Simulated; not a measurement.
# SmZn (Pm-3m): from the cell to its phonons

Aim: the vibrations of SmZn (Pm-3m), their spectra, and whether the structure is stable.

Program: an electronic-structure code. Level of theory: DFT PBEsol, scalar-relativistic, plane waves, PAW. Results are calculated unless marked as measured.

In doubt: a part-filled 4f shell, where there is one, can sit in one of many states (steps 2, 3, 4, 6, 7), so energies may not be the lowest and differences between runs may mislead; derivatives with an open 4f shell can jump between states (steps 2, 3, 4, 6, 7), which bears on forces and vibrations; warnings of the run leave room for a lower electronic state (step 3), so energies may not be the lowest and differences between runs may mislead.

## 1. The structure

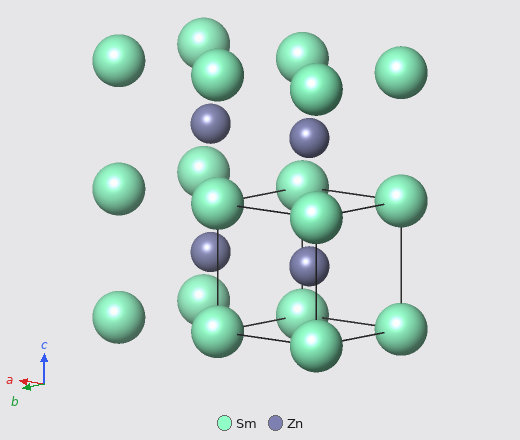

The cell as given, from a free direction (samarium green, zinc blue). 2×1×2 cells are drawn. Some periodic images of atoms are drawn too.

## 2. A magnetic order at the starting cell, 2 atoms

Phonons depend on the magnetic state, so simple orders are compared first, at the starting cell. This run starts ferromagnetic.

Input file input.yaml:

```yaml
crystal:
  lattice:
    - [3.622, 0.0, 0.0]
    - [0.0, 3.622, 0.0]
    - [0.0, 0.0, 3.622]
  atoms:
    - { symbol: Sm, position: [0.0, 0.0, 0.0], spin: 5.0 }
    - { symbol: Zn, position: [0.5, 0.5, 0.5] }
kpoints:
  mp_grid: { grid: [8, 8, 8] }
hamiltonian:
  xc: pbesol
scf:
  occupations: { method: gaussian, width: 0.05 }
  max_iter: 100
output:
  forces: true
  stress: true
  eigenvalues: true
  populations: true
magnetization:
  spin_polarized: true
```

Command:

```bash
$ dft run input.yaml --threads 8 --pin off --max-ram 14336MiB --backend cpu --events-out ev --progress --plain --runs-dir out
```

Numbers of over 12 decimals in the logs are rounded to 6 here.

Log:

```text
[...]
k-point 2 ↑: bands = [... 10 lower, 10.8612, 11.2554, 11.3039, 11.3083, 11.3083, 11.3872, 11.4981, 11.4981, ... 4 higher]
  k-point 34 ↓: bands = [... 10 lower, 10.0324, 10.0324, 10.5639, 15.1531, 15.1531, 15.1531, 15.2106, 15.2106, ... 4 higher]
--- Löwdin populations: 2 sites ---
  site symbol       q [e]    m [muB]
     0     Sm     16.9122     5.9900
     1     Zn     10.8973    -0.0035
  spilling = 0.006805 (of n_electrons = 28.000000)
[key lines of the parts left out:]
SCF converged after 18 iterations
Magnetization: 6.0169 μB (17.0084 up, 10.9916 down)
Free energy (F): -11426.173009 eV
Fermi energy:    11.583515 eV
P = ⅓ Tr σ = -0.1743 GPa (-1.743 kbar)
```

The job ended after 7.4 s (8 threads of Intel Xeon Platinum 8259CL at 2.50GHz (Skylake/Cascade Lake), shared host; peak memory 0.47 GiB).

This step gave:

| Quantity | Value |
| --- | --- |
| magnetization | 6.017 μB |
| absolute magnetization | 6.018 μB |
| site moments | 5.670, 0.06149 μB |
| pressure | -0.1743 GPa |
| volume per atom | 23.76 Å³ |
| gap on the k-mesh | 0 eV |

The cell carries a net spin moment of 6.02 μB and an absolute one of 6.02 μB.

## 3. A magnetic order at the starting cell, 4 atoms

Phonons depend on the magnetic state, so simple orders are compared first, at the starting cell. This run starts antiferromagnetic, q = (0.5, 0.5, 0.5).

System of this step: SmZn (Pm-3m). Symmetry: Pm-3m, No. 221, cubic system. Conventional cell: a = 3.622 Å, b = 3.622 Å, c = 3.622 Å, α = 90.00°, β = 90.00°, γ = 90.00°. Nearest to Sm lie 8 Zn at 3.14 Å. Nearest to Zn lie 8 Sm at 3.14 Å. Farther neighbours are not listed.

input.yaml, the sections that differ from step 2:

```yaml
crystal:
  lattice:
    - [3.622, 3.622, 0.0]
    - [3.622, 0.0, 3.622]
    - [3.622, 0.0, -3.622]
  atoms:
    - { symbol: Sm, position: [0.0, 0.0, 0.0], spin: 5.0 }
    - { symbol: Sm, position: [0.0, 0.5, 0.5], spin: -5.0 }
    - { symbol: Zn, position: [0.5, 0.25, 0.75] }
    - { symbol: Zn, position: [0.5, 0.75, 0.25] }
# kpoints, hamiltonian, scf, output, magnetization: as in step 2
```

Log:

```text
Warning: where an SCF of this run starts from atoms to list the orders of its open shells, Sm (site 0, from 0) starts with 5.22 μB on its 4f shell, in the place of the 5.00 μB that the deck gives it: an open f shell starts with all that it can hold by Hund's first rule. To start from spheres of the given moment, type scf.initial_density.shell_occupations: []
[...]
k-point 28 ↓: bands = [... 24 lower, 11.3310, 11.3310, 11.4334, 11.4334, 11.5653, 12.6912, 12.6912, 13.0819, ... 10 higher]
--- Löwdin populations: 4 sites ---
  site symbol       q [e]    m [muB]
     0     Sm     16.9048     5.9068
     1     Sm     16.9049    -5.9068
     2     Zn     10.8976     0.0000
     3     Zn     10.8976     0.0000
  spilling = 0.007054 (of n_electrons = 56.000000)
[key lines of the parts left out:]
SCF converged after 21 iterations
Magnetization: -0.0001 μB (28.0000 up, 28.0000 down)
Free energy (F): -22852.310378 eV
Fermi energy:    11.559569 eV
P = ⅓ Tr σ = -0.0561 GPa (-0.561 kbar)
```

Elapsed: 10 s, on 8 threads; peak memory 0.69 GiB; 68 s of CPU time.

The cell carries a net spin moment of 0.00 μB and an absolute one of 11.50 μB, so the moments cancel.

## 4. A magnetic order at the starting cell, 4 atoms (run 2)

Phonons depend on the magnetic state, so simple orders are compared first, at the starting cell. This run starts antiferromagnetic, q = (0, 0, 0.5).

input.yaml, the sections that differ from step 3:

```yaml
crystal:
  lattice:
    - [3.622, 0.0, 0.0]
    - [0.0, 3.622, 0.0]
    - [0.0, 0.0, 7.244]
  atoms:
    - { symbol: Sm, position: [0.0, 0.0, 0.0], spin: 5.0 }
    - { symbol: Sm, position: [0.0, 0.0, 0.5], spin: -5.0 }
    - { symbol: Zn, position: [0.5, 0.5, 0.25] }
    - { symbol: Zn, position: [0.5, 0.5, 0.75] }
kpoints:
  mp_grid: { grid: [8, 8, 4] }
# hamiltonian, scf, output, magnetization: as in step 3
```

Log:

```text
[...]
Crystal: 4 atoms, lattice volume = 95.033 Å³
Basis set: ecut = 420 eV, 1841 PW (Γ), exchange–correlation on 50×50×100 points (8 copies of the dense FFT grid, shifted against one another)
Bands: 42, of which v1, the nominal top of the filled ones, is band 28 counted from 1 (27 counted from 0)
[...]
k-point 44 ↓: bands = [... 24 lower, 11.0343, 11.2360, 11.2360, 11.3857, 11.6112, 11.7118, 11.7118, 13.3247, ... 10 higher]
--- Löwdin populations: 4 sites ---
  site symbol       q [e]    m [muB]
     0     Sm     16.9074     6.0138
     1     Sm     16.9074    -6.0138
     2     Zn     10.8995     0.0000
     3     Zn     10.8995     0.0000
  spilling = 0.006895 (of n_electrons = 56.000000)
[key lines of the parts left out:]
SCF converged after 22 iterations
Magnetization: -0.0000 μB (28.0000 up, 28.0000 down)
Free energy (F): -22852.378188 eV
Fermi energy:    11.571590 eV
P = ⅓ Tr σ = -0.2061 GPa (-2.061 kbar)
```

The job ended after 12 s (8 threads; peak memory 0.76 GiB; 84 s of CPU time).

The cell carries a net spin moment of 0.00 μB and an absolute one of 11.90 μB, so the moments cancel.

## 5. The orders compared

An antiferromagnetic start is carried into the relaxation if it ends more than 3 meV per atom below the ferromagnetic start.

This step gave:

```
start carried on : antiferromagnetic, q = (0, 0, 0.5)
```

Orders, by row:

| starting order | atoms | energy from the first start (meV/atom) | largest moment (μB) | gap on mesh (eV) | net moment of the cell (μB) | order kept |
| --- | --- | --- | --- | --- | --- | --- |
| ferromagnetic | 2 | 0 | 5.67 | 0 | 6.02 | yes |
| antiferromagnetic, q = (0.5, 0.5, 0.5) | 4 | 7.4 | 5.61 | 0 | 0 | yes |
| antiferromagnetic, q = (0, 0, 0.5) | 4 | -9.8 | 5.66 | 0 | 0 | yes |

The start carried on is the antiferromagnetic, q = (0, 0, 0.5) one.

## 6. Bringing the structure to rest

Harmonic phonons are second derivatives at a point where the forces vanish, and they are wanted at zero stress, so atoms and cell are relaxed first.

input.yaml, the sections that differ from step 4:

```yaml
crystal:
  lattice:
    - [3.622, 0.0, 0.0]
    - [0.0, 3.622, 0.0]
    - [0.0, 0.0, 7.244]
  atoms:
    - { symbol: Sm, position: [0.0, 0.0, 0.0], spin: 6.23 }
    - { symbol: Sm, position: [0.0, 0.0, 0.5], spin: -6.23 }
    - { symbol: Zn, position: [0.5, 0.5, 0.25] }
    - { symbol: Zn, position: [0.5, 0.5, 0.75] }
kpoints:
  mp_grid: { grid: [12, 12, 6] }
scf:
  occupations: { method: gaussian, width: 0.1 }
relax:
  adjacent_minimum: "off"
  f_tol: 0.005
  max_steps: 80
  cell: { stress_tol: 0.05 }
# hamiltonian, output, magnetization: as in step 4
```

Log:

```text
[...]
Crystal: 4 atoms, lattice volume = 95.033 Å³
Basis set: ecut = 420 eV, 1841 PW (Γ), exchange–correlation on 50×50×100 points (8 copies of the dense FFT grid, shifted against one another)
Bands: 42, of which v1, the nominal top of the filled ones, is band 28 counted from 1 (27 counted from 0)
Symmetry: 16 space group operations
[...]
k-points: 112 of 864
[...]
Starting moments: Σ|m| = 12.46 μB on 2 of 4 sites
[...]
SCF iter   1: F=—  HF=-22851.731832 eV  |F-HF|=—  |Δ(HF+E_count)|=         —  Δρ=2.92e-2 (↑2.92e-2 ↓2.92e-2)  dr2=2.41e0  dr2_m=1.69e-1  M=0.000 μB ∫|m|=11.781 μB  β_m=0.30  ethr=3.10e-3  ⟨swp⟩=6.0  Hψ=20172  notcnv=0
[...]
SCF iter  13: F=-22852.409887 eV  HF=-22852.409887 eV  |F-HF|=3.46e-8  |Δ(HF+E_count)|=   1.50e-9  Δρ=4.38e-6 (↑4.38e-6 ↓4.38e-6)  dr2=3.43e-8  dr2_m=8.45e-9  M=0.000 μB ∫|m|=11.883 μB  ethr=2.76e-11  ⟨swp⟩=10.7  Hψ=24767  notcnv=0
SCF 1 converged in 13 iterations: F = -22852.409887 eV  dr2 = 3.43e-8
[...]
relax step   1: F+E_penalty+E_count = -22852.40988720 eV  Δ(F+E_penalty+E_count) = +0.000e0 eV  max|allowed force component| = 1.262e-29 eV/Å  Δτ_max = 0.0000 Å  P = -0.063 GPa  Ω = 95.033 Å³  (13 SCF iters, dr2 threshold 1.00e-7 eV, accepted)
Crystal: 4 atoms, lattice volume = 94.887 Å³
[...]
Starting moments: Σ|m| = 12.46 μB on 2 of 4 sites; this step starts from the density that it was given
[...]
iter 1 solved again at ethr=2.35e-7 eV; its pass at ethr=3.10e-3 eV (dr2=1.32e-4 eV) is discarded
[...]
SCF iter   8: F=-22852.411068 eV  HF=-22852.411068 eV  |F-HF|=2.38e-8  |Δ(HF+E_count)|=   8.38e-9  Δρ=3.24e-6 (↑3.24e-6 ↓3.24e-6)  dr2=2.34e-8  dr2_m=4.38e-9  M=0.000 μB ∫|m|=11.888 μB  ethr=3.69e-11  ⟨swp⟩=2.3  Hψ=15998  notcnv=0
SCF 2 converged in 8 iterations: F = -22852.411068 eV  dr2 = 2.34e-8
relax step   2: F+E_penalty+E_count = -22852.41106836 eV  Δ(F+E_penalty+E_count) = -1.181e-3 eV  max|allowed force component| = 1.257e-29 eV/Å  Δτ_max = 0.0000 Å  P = +0.002 GPa  Ω = 94.887 Å³  energy of the carried Pulay correction = +5.536e-5 eV  (8 SCF iters, dr2 threshold 1.72e-7 eV, accepted)
Crystal: 4 atoms, lattice volume = 94.904 Å³
[...]
SCF iter   6: F=-22852.411544 eV  HF=-22852.411544 eV  |F-HF|=7.98e-8  |Δ(HF+E_count)|=   5.60e-8  Δρ=6.08e-6 (↑6.08e-6 ↓6.08e-6)  dr2=8.15e-8  dr2_m=1.43e-8  M=0.000 μB ∫|m|=11.897 μB  ethr=1.46e-10  ⟨swp⟩=3.9  Hψ=18685  notcnv=0
SCF 3 converged in 6 iterations: F = -22852.411544 eV  dr2 = 8.15e-8
relax step   3: F+E_penalty+E_count = -22852.41154362 eV  Δ(F+E_penalty+E_count) = -4.753e-4 eV  max|allowed force component| = 8.342e-29 eV/Å  Δτ_max = 0.0000 Å  P = -0.013 GPa  Ω = 94.904 Å³  energy of the carried Pulay correction = +4.832e-5 eV  (6 SCF iters, dr2 threshold 8.17e-8 eV, accepted)
[...]
SCF iter   9: F=-22852.411471 eV  HF=-22852.411471 eV  |F-HF|=2.18e-11  |Δ(HF+E_count)|=  7.28e-12  Δρ=1.12e-7 (↑1.12e-7 ↓1.12e-7)  dr2=2.35e-11  dr2_m=5.50e-12  M=0.000 μB ∫|m|=11.897 μB  ethr=1.00e-12  ⟨swp⟩=3.0  Hψ=15323  notcnv=0
SCF 4 converged in 9 iterations: F = -22852.411471 eV  dr2 = 2.35e-11
relax step   4: F+E_penalty+E_count = -22852.41147115 eV  Δ(F+E_penalty+E_count) = +7.248e-5 eV  max|allowed force component| = 3.944e-29 eV/Å  Δτ_max = 0.0000 Å  P = -0.012 GPa  Ω = 94.904 Å³  stress off target by 1.32e-2 GPa  SCF on the basis re-selected at this cell (its energy is not comparable with the rows above)  (9 SCF iters)
basis re-selected at this cell: Δ(F+E_penalty+E_count) = +7.248e-5 eV, ΔP = +0.001 GPa vs the last step (what re-selecting the basis moved, of the pressure what is left beyond the Pulay correction that the steps carried, after the strain that the cell walked since its last selection, with what the two solves' SCF thresholds leave and, on support functions, any second-order correction that the steps lacked; it is no m [...]
SCF converged after 9 iterations
Magnetization: 0.0000 μB (28.0000 up, 28.0000 down)
Absolute magnetization: 11.9072 μB (∫|ρ↑−ρ↓|, with the PAW one-centre terms)
[...]
Per-site moments (μB) at R_I (Å): [(5.660553, 1.293398), (-5.660553, 1.293398), (8.464542910676576e-16, 1.293398), (-9.196217576783463e-16, 1.293398)]
Free energy (F): -22852.411471 eV
[...]
Internal energy: -22852.332396 eV  (E = F + TS)
E sigma→0 (E₀):  -22852.371934 eV
Entropy (-TS):   -0.079075 eV (-19.769 meV/atom)
Fermi energy:    11.599162 eV
[...]
--- Stress (GPa, compression-positive) ---
       -0.013240       0.000000      -0.000000
        0.000000      -0.013240       0.000000
       -0.000000       0.000000      -0.010588
  P = ⅓ Tr σ = -0.0124 GPa (-0.124 kbar)
--- Band table (eV; the first three rows and the last of 224) ---
  k-point 0 ↑: bands = [... 24 lower, 11.3215, 11.4353, 11.5193, 11.5193, 11.6969, 11.9364, 12.7460, 13.4859, ... 10 higher]
  k-point 1 ↑: bands = [... 24 lower, 11.3176, 11.4337, 11.5179, 11.5179, 11.7079, 11.9314, 12.7248, 13.5817, ... 10 higher]
  k-point 2 ↑: bands = [... 24 lower, 11.3136, 11.4306, 11.5154, 11.5154, 11.7306, 11.8038, 12.6819, 13.8346, ... 10 higher]
  k-point 111 ↓: bands = [... 24 lower, 11.0463, 11.2741, 11.2741, 11.3927, 11.6347, 11.7429, 11.7429, 13.2734, ... 10 higher]
--- Relaxed structure (3 steps of the walk, 3 accepted, 1 SCFs on fresh bases) ---
  F+E_penalty+E_count = -22852.41147115 eV   max|allowed force component| = 3.944e-29 eV/Å   (the final SCF, on the basis selected at the relaxed cell)
  cell:  # Å, volume = 94.9040 Å³
    - [3.600625, 0.0, 0.0]
    - [0.0, 3.600625, 0.0]
    - [0.0, 0.0, 7.320300]
  atoms:
    - { symbol: Sm, position: [0, 0.0, 0.0] }
    - { symbol: Sm, position: [0, 0.0, 0.5] }
    - { symbol: Zn, position: [0.500000, 0.500000, 0.25] }
    - { symbol: Zn, position: [0.500000, 0.500000, 0.75] }
--- Löwdin populations: 4 sites ---
  site symbol       q [e]    m [muB]
     0     Sm     16.9070     6.0140
     1     Sm     16.9070    -6.0140
     2     Zn     10.8988    -0.0000
     3     Zn     10.8988    -0.0000
  spilling = 0.006934 (of n_electrons = 56.000000)
```

The job ended after 29 s (8 threads; peak memory 1.1 GiB; 3.4 min of CPU time).

The steps of the relaxation:

| step | energy less that of the first step (eV) | largest force component (eV/Å) | pressure (GPa) | volume (Å³) |
| --- | --- | --- | --- | --- |
| 1 | 0.0000 | 0.0000 | -0.06 | 95.03 |
| 2 | -0.0012 | 0.0000 | 0.00 | 94.89 |
| 3 | -0.0017 | 0.0000 | -0.01 | 94.90 |
| 4* | -0.0016 | 0.0000 | -0.01 | 94.90 |

Relaxation steps marked * repeat the geometry before them on a plane-wave basis chosen anew for their cell, so energy and pressure can jump there.

Forces are held to the 16 operations that the run works with; a distortion that breaks them can't arise in this run.

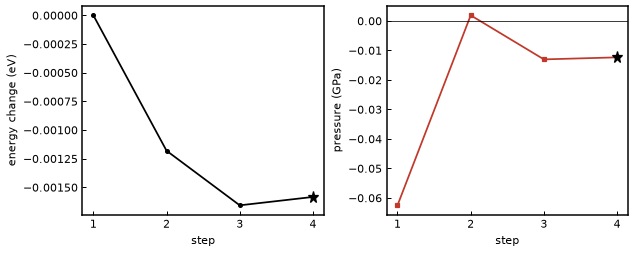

Energy and pressure along the relaxation. Stars mark steps on a basis chosen anew.

| cell as run | before | after | change |
| --- | --- | --- | --- |
| a (Å) | 3.622 | 3.601 | -0.6 % |
| b (Å) | 3.622 | 3.601 | -0.6 % |
| c (Å) | 7.244 | 7.320 | +1.1 % |
| volume (Å³/atom) | 23.76 | 23.73 | -0.1 % |

Final coordinates:

```xyz
4
Lattice="3.6006 0.0000 0.0000 0.0000 3.6006 0.0000 0.0000 0.0000 7.3203" Properties=species:S:1:pos:R:3 pbc="T T T"
Sm    0.0000    0.0000    0.0000
Sm    0.0000    0.0000    3.6601
Zn    1.8003    1.8003    1.8301
Zn    1.8003    1.8003    5.4902
```

This step gave:

- absolute magnetization: 11.91 μB
- site moments: 5.661, -5.661, 8.46e-16, -9.20e-16 μB
- pressure: -0.01236 GPa
- volume per atom: 23.73 Å³

In this step the volume went from 23.76 to 23.73 Å³/atom.

## 7. Relaxing to small forces for the phonons

Phonons need a cell at rest on their own settings, so the relaxation is repeated with tight tolerances on forces and stress on the k mesh and occupations of the first response run.

input.yaml, the sections that differ from step 6:

```yaml
crystal:
  lattice:
    - [3.600624947, 0.0, 0.0]
    - [0.0, 3.600624947, 0.0]
    - [0.0, 0.0, 7.320299856]
  atoms:
    - { symbol: Sm, position: [0.0, 0.0, 0.0], spin: 6.23 }
    - { symbol: Sm, position: [0.0, 0.0, 0.5], spin: -6.23 }
    - { symbol: Zn, position: [0.5, 0.5, 0.25] }
    - { symbol: Zn, position: [0.5, 0.5, 0.75] }
scf:
  occupations: { method: gaussian, width: 0.15 }
relax:
  adjacent_minimum: "off"
  f_tol: 0.001
  max_steps: 60
  cell: { stress_tol: 0.01 }
# kpoints, hamiltonian, output, magnetization: as in step 6
```

Log:

```text
[...]
Crystal: 4 atoms, lattice volume = 94.904 Å³
Basis set: ecut = 420 eV, 1841 PW (Γ), exchange–correlation on 50×50×100 points (8 copies of the dense FFT grid, shifted against one another)
Bands: 42, of which v1, the nominal top of the filled ones, is band 28 counted from 1 (27 counted from 0)
[...]
- { symbol: Sm, position: [0, 0, 0.5] }
    - { symbol: Zn, position: [0.500000, 0.500000, 0.25] }
    - { symbol: Zn, position: [0.500000, 0.500000, 0.75] }
--- Löwdin populations: 4 sites ---
  site symbol       q [e]    m [muB]
     0     Sm     16.9060     6.0090
     1     Sm     16.9060    -6.0090
     2     Zn     10.8996    -0.0000
     3     Zn     10.8996    -0.0000
  spilling = 0.006943 (of n_electrons = 56.000000)
[key lines of the parts left out:]
SCF converged after 10 iterations
Magnetization: 0.0000 μB (28.0000 up, 28.0000 down)
Free energy (F): -22852.459483 eV
Fermi energy:    11.573814 eV
P = ⅓ Tr σ = -0.0007 GPa (-0.007 kbar)
```

The job ended after 33 s (8 threads; peak memory 1.1 GiB).

Little changed from the start: no atom moved by 0.005 Å and no cell edge by 0.1 %.

This step gave:

- absolute magnetization: 11.90 μB
- site moments: 5.659, -5.659, 9.84e-16, -1.05e-15 μB
- pressure: -7.48e-4 GPa
- volume per atom: 23.76 Å³

The forces vanish by symmetry and the pressure is -0.001 GPa, within the tolerances set. The cell now holds 23.76 Å³/atom. Within 0.01 Å the structure now has space group P4/mmm, not the Pm-3m of the start.

(Continued in part 2 of 2.)

[Logs are printed without paths, hosts, clocks, repeated set-up lines and the standing remarks that a program may print on its own settings, such as how far it seeks lower states.]

[Hosts, paths, dates, database ids (printed as entryN), source tags and the programs' standing remarks are cut or masked in the printed files.]
